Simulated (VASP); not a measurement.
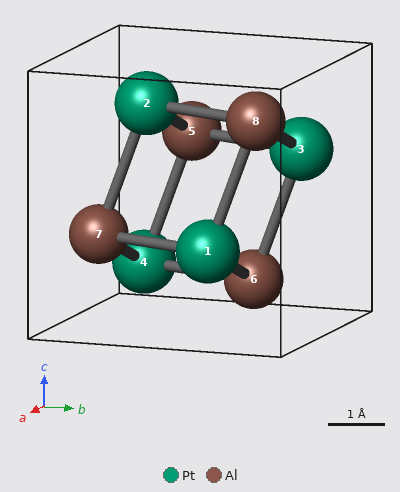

**Figure 1.** The starting structure (ball-and-stick view of the cell of the calculation, seen slightly off an axis; atoms are numbered from 1 in the order of the input).

AlPt: geometry relaxation (part 1 of 3)

- system: AlPt (P2₁, 8 atoms in the cell)
- method: Kohn-Sham DFT of a periodic cell, PBE, VASP PAW PBE potentials, recommended, no spin polarisation (VASP 6.6.1)

The structure derives from a Materials Project entry. It belongs to a series of runs on one base structure; here: strain = 0.04.

**INCAR**
```
SYSTEM = AlPt
PREC = Accurate
ENCUT = 520
EDIFF = 1E-7
ISMEAR = -1
SIGMA = 0.05
LREAL = .False.
LASPH = .True.
NELM = 60
ALGO = Fast
ISIF = 2
LWAVE = .False.
LCHARG = .False.
GGA = PE
IBRION = 2
NSW = 40
EDIFFG = -0.01
```

**KPOINTS**
```
Automatic mesh
0
Gamma
  5 5 5
  0 0 0
```

**POSCAR**
```
AlPt
1.0
    4.8789320700      0.0975786414      0.0000000000
    0.0975786414      4.8789320700      0.0000000000
    0.0000000000      0.0000000000      4.8789320700
Pt Al
4 4
Direct
    0.8449369400      0.6550630600      0.3449369400
    0.6550630600      0.3449369400      0.8449369400
    0.3449369400      0.8449369400      0.6550630600
    0.1550630600      0.1550630600      0.1550630600
    0.1559679000      0.3440321000      0.6559679000
    0.3440321000      0.6559679000      0.1559679000
    0.6559679000      0.1559679000      0.3440321000
    0.8440321000      0.8440321000      0.8440321000
```

Hardware: 1 thread of Intel Xeon (Emerald Rapids), 360 GiB of memory available, shared host.

Launched with:
```bash
cat potpaw_PBE.64/Pt/POTCAR potpaw_PBE.64/Al/POTCAR > POTCAR
mpirun -np 1 vasp_std > vasp.out
```

**OSZICAR**
```
N       E                     dE             d eps       ncg     rms          rms(c)
DAV:   1     0.251935728768E+03    0.25194E+03   -0.24404E+04  2418   0.154E+03
DAV:   2    -0.368632414781E+02   -0.28880E+03   -0.27708E+03  2731   0.283E+02
DAV:   3    -0.500275373557E+02   -0.13164E+02   -0.12927E+02  3073   0.525E+01
DAV:   4    -0.501959865240E+02   -0.16845E+00   -0.16831E+00  2775   0.676E+00
DAV:   5    -0.501988065569E+02   -0.28200E-02   -0.28187E-02  2986   0.843E-01    0.207E+01
RMM:   6    -0.477462743327E+02    0.24525E+01   -0.12173E+01  2418   0.179E+01    0.722E+00
RMM:   7    -0.476731334377E+02    0.73141E-01   -0.10856E+00  2427   0.423E+00    0.367E+00
RMM:   8    -0.476128909166E+02    0.60243E-01   -0.19750E-01  2429   0.191E+00    0.501E-01
RMM:   9    -0.476169509015E+02   -0.40600E-02   -0.48358E-02  2502   0.740E-01    0.301E-01
RMM:  10    -0.476174720002E+02   -0.52110E-03   -0.62872E-03  2420   0.362E-01    0.869E-02
RMM:  11    -0.476175062225E+02   -0.34222E-04   -0.27010E-03  2499   0.194E-01    0.307E-02
RMM:  12    -0.476175482715E+02   -0.42049E-04   -0.49305E-04  2530   0.857E-02    0.267E-02
RMM:  13    -0.476175556614E+02   -0.73900E-05   -0.10506E-04  2539   0.385E-02    0.993E-03
RMM:  14    -0.476175567939E+02   -0.11325E-05   -0.18896E-05  2421   0.220E-02    0.189E-02
RMM:  15    -0.476175557794E+02    0.10145E-05   -0.80360E-06  2418   0.153E-02    0.642E-03
RMM:  16    -0.476175555567E+02    0.22273E-06   -0.18275E-06  2441   0.552E-03    0.175E-03
RMM:  17    -0.476175555040E+02    0.52653E-07   -0.30041E-07  1604   0.256E-03
   1 F= -.47617556E+02 E0= -.47611438E+02  d E =-.476176E+02
       N       E                     dE             d eps       ncg     rms          rms(c)
DAV:   1    -0.476197805414E+02   -0.22250E-02   -0.92819E-01  2726   0.442E+00    0.103E-01
RMM:   2    -0.476205466306E+02   -0.76609E-03   -0.96665E-03  2418   0.646E-01    0.520E-02
RMM:   3    -0.476206492070E+02   -0.10258E-03   -0.14619E-03  2429   0.231E-01    0.420E-02
RMM:   4    -0.476206285748E+02    0.20632E-04   -0.27719E-04  2442   0.910E-02    0.214E-02
RMM:   5    -0.476206272297E+02    0.13451E-05   -0.10692E-04  2418   0.565E-02    0.743E-03
RMM:   6    -0.476206251760E+02    0.20537E-05   -0.26280E-05  2432   0.234E-02    0.327E-03
RMM:   7    -0.476206261766E+02   -0.10006E-05   -0.10849E-05  2428   0.143E-02    0.358E-03
RMM:   8    -0.476206259129E+02    0.26369E-06   -0.29448E-06  2418   0.802E-03    0.116E-03
RMM:   9    -0.476206259821E+02   -0.69131E-07   -0.66762E-07  1914   0.341E-03
   2 F= -.47620626E+02 E0= -.47614501E+02  d E =-.307048E-02
       N       E                     dE             d eps       ncg     rms          rms(c)
DAV:   1    -0.476208505572E+02   -0.22464E-03   -0.39149E-01  2488   0.287E+00    0.679E-02
RMM:   2    -0.476211866268E+02   -0.33607E-03   -0.42352E-03  2418   0.431E-01    0.337E-02
RMM:   3    -0.476212323725E+02   -0.45746E-04   -0.63979E-04  2430   0.154E-01    0.277E-02
RMM:   4    -0.476212237187E+02    0.86538E-05   -0.12088E-04  2456   0.599E-02    0.151E-02
RMM:   5    -0.476212225872E+02    0.11315E-05   -0.51101E-05  2418   0.388E-02    0.530E-03
RMM:   6    -0.476212212627E+02    0.13246E-05   -0.12008E-05  2423   0.160E-02    0.202E-03
RMM:   7    -0.476212217097E+02   -0.44703E-06   -0.51423E-06  2424   0.972E-03    0.237E-03
RMM:   8    -0.476212216029E+02    0.10686E-06   -0.14238E-06  2418   0.553E-03    0.734E-04
RMM:   9    -0.476212216336E+02   -0.30716E-07   -0.28653E-07  1580   0.227E-03
   3 F= -.47621222E+02 E0= -.47615093E+02  d E =-.366613E-02
       N       E                     dE             d eps       ncg     rms          rms(c)
DAV:   1    -0.476215373703E+02   -0.31577E-03   -0.40690E-02  2754   0.951E-01    0.260E-02
RMM:   2    -0.476215658959E+02   -0.28526E-04   -0.43442E-04  2418   0.138E-01    0.137E-02
RMM:   3    -0.476215683838E+02   -0.24879E-05   -0.65706E-05  2425   0.492E-02    0.753E-03
RMM:   4    -0.476215681788E+02    0.20498E-06   -0.12117E-05  2464   0.193E-02    0.340E-03
RMM:   5    -0.476215682235E+02   -0.44723E-07   -0.27534E-06  2443   0.931E-03    0.119E-03
RMM:   6    -0.476215682708E+02   -0.47271E-07   -0.68031E-07  2102   0.394E-03
   4 F= -.47621568E+02 E0= -.47615460E+02  d E =-.346637E-03
       N       E                     dE             d eps       ncg     rms          rms(c)
DAV:   1    -0.476216321869E+02   -0.63963E-04   -0.19443E-02  2600   0.657E-01    0.180E-02
RMM:   2    -0.476216463358E+02   -0.14149E-04   -0.21346E-04  2418   0.977E-02    0.956E-03
RMM:   3    -0.476216475507E+02   -0.12149E-05   -0.32131E-05  2424   0.345E-02    0.537E-03
RMM:   4    -0.476216474174E+02    0.13337E-06   -0.59665E-06  2466   0.135E-02    0.239E-03
RMM:   5    -0.476216474402E+02   -0.22814E-07   -0.13643E-06  2440   0.651E-03    0.814E-04
RMM:   6    -0.476216474617E+02   -0.21543E-07   -0.32522E-07  1567   0.273E-03
   5 F= -.47621647E+02 E0= -.47615553E+02  d E =-.425828E-03
       N       E                     dE             d eps       ncg     rms          rms(c)
DAV:   1    -0.476217183608E+02   -0.70921E-04   -0.25015E-02  2446   0.733E-01    0.129E-02
RMM:   2    -0.476217400340E+02   -0.21673E-04   -0.23982E-04  2418   0.107E-01    0.862E-03
RMM:   3    -0.476217423891E+02   -0.23551E-05   -0.37634E-05  2433   0.378E-02    0.712E-03
RMM:   4    -0.476217414021E+02    0.98699E-06   -0.71255E-06  2440   0.148E-02    0.365E-03
RMM:   5    -0.476217413289E+02    0.73218E-07   -0.32428E-06  2418   0.964E-03    0.133E-03
RMM:   6    -0.476217412698E+02    0.59037E-07   -0.65892E-07  2283   0.380E-03
   6 F= -.47621741E+02 E0= -.47615660E+02  d E =-.938081E-04
       N       E                     dE             d eps       ncg     rms          rms(c)
DAV:   1    -0.476217580539E+02   -0.16725E-04   -0.12238E-02  2516   0.512E-01    0.900E-03
RMM:   2    -0.476217684327E+02   -0.10379E-04   -0.11466E-04  2418   0.743E-02    0.619E-03
RMM:   3    -0.476217694903E+02   -0.10575E-05   -0.17855E-05  2432   0.260E-02    0.508E-03
RMM:   4    -0.476217689534E+02    0.53684E-06   -0.35334E-06  2437   0.104E-02    0.235E-03
RMM:   5    -0.476217689546E+02   -0.11996E-08   -0.14279E-06  2418   0.642E-03    0.900E-04
RMM:   6    -0.476217689308E+02    0.23801E-07   -0.30905E-07  1551   0.255E-03
   7 F= -.47621769E+02 E0= -.47615696E+02  d E =-.121469E-03
```

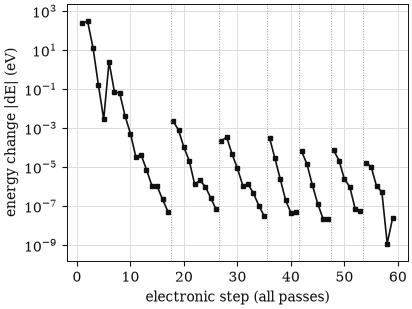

**Figure 2.** Convergence of the self-consistent field: energy change |dE| against the electronic step. Each stretch between dotted lines is the SCF of one geometry step of a relaxation. The 7 ionic steps take 6 to 17 electronic steps each. The density is held fixed in the first few steps, and dE rises again when its update begins.

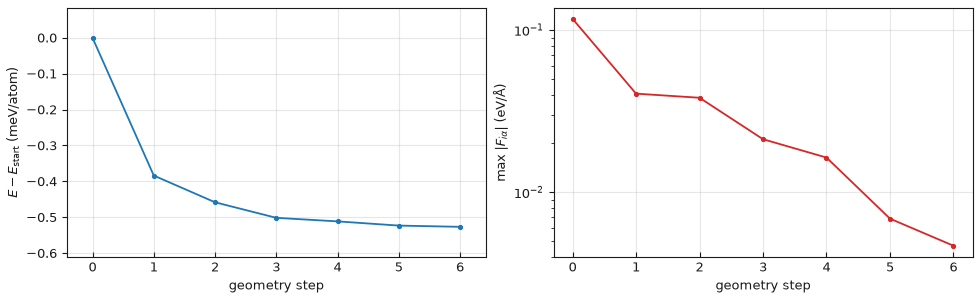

**Figure 3.** Progress of the relaxation, step by step (steps are counted from 0). The largest moves, 0.013 Å, are those of Pt1 and Pt2. Largest moves by element: Pt 0.013 Å, Al 0.009 Å. The cell stays as it was. Distances before and after: Pt1–Pt4 3.065 → 3.085 Å, Pt1–Pt2 3.035 → 3.020 Å, Pt3–Al5 2.647 → 2.633 Å, Pt1–Al8 2.604 → 2.616 Å. The space group stays P2_1 (No. 4). After 6 geometry steps the energy has fallen by 0.5 meV per atom. The largest force component goes from 0.12 to 0.0047 eV/Å. (Atoms are counted from 1 in the order of the input.)

**Parts of OUTCAR**
```
SYSTEM = AlPt
   PREC = Accurate
   ENCUT = 520
   EDIFF = 1E-7
   ISMEAR = -1
   LREAL = .False.
   LASPH = .True.
   NELM = 60
   ISIF = 2
   GGA = PE
   IBRION = 2
   NSW = 40
   EDIFFG = -0.01

 ion  position               nearest neighbor table
   1  0.845  0.655  0.345-   7 2.58   5 2.59   8 2.60   6 2.60   8 2.61   6 2.61   7 2.64   4 2.97
                             3 2.99   2 3.04   2 3.04   3 3.05   4 3.07
   2  0.655  0.345  0.845-   8 2.58   6 2.59   7 2.60   5 2.60   7 2.61   5 2.61   8 2.64   3 2.97
                             4 2.99   1 3.04   1 3.04   4 3.05   3 3.07
   3  0.345  0.845  0.655-   5 2.57   6 2.60   8 2.60   6 2.61   8 2.61   5 2.65   7 2.66   2 2.97
                             1 2.99   4 3.00   4 3.00   1 3.05   2 3.07
   4  0.155  0.155  0.155-   6 2.57   5 2.60   7 2.60   5 2.61   7 2.61   6 2.65   8 2.66   1 2.97
                             2 2.99   3 3.00   3 3.00   2 3.05   1 3.07
   5  0.156  0.344  0.656-   3 2.57   1 2.59   4 2.60   2 2.60   4 2.61   2 2.61   3 2.65   8 2.97
                             7 2.99   6 3.04   6 3.04   7 3.05   8 3.07
   6  0.344  0.656  0.156-   4 2.57   2 2.59   3 2.60   1 2.60   3 2.61   1 2.61   4 2.65   7 2.97
                             8 2.99   5 3.04   5 3.04   8 3.05   7 3.07
   7  0.656  0.156  0.344-   1 2.58   2 2.60   4 2.60   2 2.61   4 2.61   1 2.64   3 2.66   6 2.97
                             5 2.99   8 3.00   8 3.00   5 3.05   6 3.07
   8  0.844  0.844  0.844-   2 2.58   1 2.60   3 2.60   1 2.61   3 2.61   2 2.64   4 2.66   5 2.97
                             6 2.99   7 3.00   7 3.00   6 3.05   5 3.07

  LATTYP: Found a base centered orthorhombic cell.
 ALAT       =     6.7618548652
 B/A-ratio  =     1.0408163265
 C/A-ratio  =     0.7215375318

  Lattice vectors:

 A1 = (  -0.0975786414,  -4.8789320700,   0.0000000000)
 A2 = (   4.8789320700,   0.0975786414,   0.0000000000)
 A3 = (   0.0000000000,   0.0000000000,   4.8789320700)

Analysis of symmetry for initial positions (statically):
=====================================================================
 Subroutine PRICEL returns:
 Original cell was already a primitive cell.

 Routine SETGRP: Setting up the symmetry group for a
 base centered orthorhombic supercell.

 Subroutine GETGRP returns: Found  2 space group operations
 (whereof  1 operations were pure point group operations)
 out of a pool of  8 trial point group operations.

The static configuration has the point symmetry C_1 .
 The point group associated with its full space group is C_2 .

Analysis of symmetry for dynamics (positions and initial velocities):
=====================================================================
 Subroutine PRICEL returns:
 Original cell was already a primitive cell.

 Routine SETGRP: Setting up the symmetry group for a
 base centered orthorhombic supercell.

 Subroutine GETGRP returns: Found  2 space group operations
 (whereof  1 operations were pure point group operations)
 out of a pool of  8 trial point group operations.

The dynamic configuration has the point symmetry C_1 .
 The point group associated with its full space group is C_2 .

 Subroutine INISYM returns: Found  2 space group operations
 (whereof  1 operations are pure point group operations),
 and found     1 'primitive' translations

----------------------------------------------------------------------------------------

                                     Primitive cell

  volume of cell :     116.0915

  direct lattice vectors                    reciprocal lattice vectors
     4.878932070  0.097578641  0.000000000     0.205044904 -0.004100898  0.000000000
     0.097578641  4.878932070  0.000000000    -0.004100898  0.205044904  0.000000000
     0.000000000  0.000000000  4.878932070     0.000000000  0.000000000  0.204962886

  length of vectors
     4.879907759  4.879907759  4.878932070     0.205085909  0.205085909  0.204962886

  position of ions in fractional coordinates (direct lattice)
     0.844936940  0.655063060  0.344936940
     0.655063060  0.344936940  0.844936940
     0.344936940  0.844936940  0.655063060
     0.155063060  0.155063060  0.155063060
     0.155967900  0.344032100  0.655967900
     0.344032100  0.655967900  0.155967900
     0.655967900  0.155967900  0.344032100
     0.844032100  0.844032100  0.844032100

  ion indices of the primitive-cell ions
   primitive index   ion index
                 1           1
                 2           2
                 3           3
                 4           4
                 5           5
                 6           6
                 7           7
                 8           8

----------------------------------------------------------------------------------------

 KPOINTS: Automatic mesh

Automatic generation of k-mesh.
 Grid dimensions read from file:
 generate k-points for:    5    5    5

 Generating k-lattice:

  Cartesian coordinates                     Fractional coordinates (reciprocal lattice)
     0.041008981 -0.000820180  0.000000000     0.200000000  0.000000000  0.000000000
    -0.000820180  0.041008981  0.000000000     0.000000000  0.200000000  0.000000000
     0.000000000  0.000000000  0.040992577     0.000000000  0.000000000  0.200000000

  Length of vectors
     0.041017182  0.041017182  0.040992577

  Shift w.r.t. Gamma in fractional coordinates (k-lattice)
     0.000000000  0.000000000  0.000000000

 Subroutine IBZKPT returns following result:
 ===========================================

 Found     39 irreducible k-points:

 Following reciprocal coordinates:
            Coordinates               Weight
  0.000000  0.000000  0.000000      1.000000
  0.200000  0.000000  0.000000      2.000000
  0.000000 -0.200000  0.000000      2.000000
  0.400000  0.000000  0.000000      2.000000
 -0.000000 -0.400000  0.000000      2.000000
  0.200000  0.200000  0.000000      2.000000
  0.400000  0.200000  0.000000      2.000000
 -0.200000 -0.400000  0.000000      2.000000
 -0.400000  0.200000  0.000000      2.000000
 -0.200000  0.400000  0.000000      2.000000
 -0.200000  0.200000  0.000000      2.000000
  0.400000  0.400000  0.000000      2.000000
 -0.400000  0.400000  0.000000      2.000000
  0.000000  0.000000  0.200000      2.000000
  0.200000  0.000000  0.200000      4.000000
  0.000000 -0.200000 -0.200000      4.000000
  0.400000  0.000000  0.200000      4.000000
 -0.000000 -0.400000 -0.200000      4.000000
  0.200000  0.200000  0.200000      4.000000
  0.400000  0.200000  0.200000      4.000000
 -0.200000 -0.400000 -0.200000      4.000000
 -0.400000  0.200000  0.200000      4.000000
 -0.200000  0.400000 -0.200000      4.000000
 -0.200000  0.200000  0.200000      4.000000
 [... further k-points ...]
```

The PBE relaxation behind this (8 atoms in its input) took 4.9 min (wall time) on one MPI rank of Intel Xeon Platinum 8559C (Emerald Rapids). The machine was shared with other jobs.
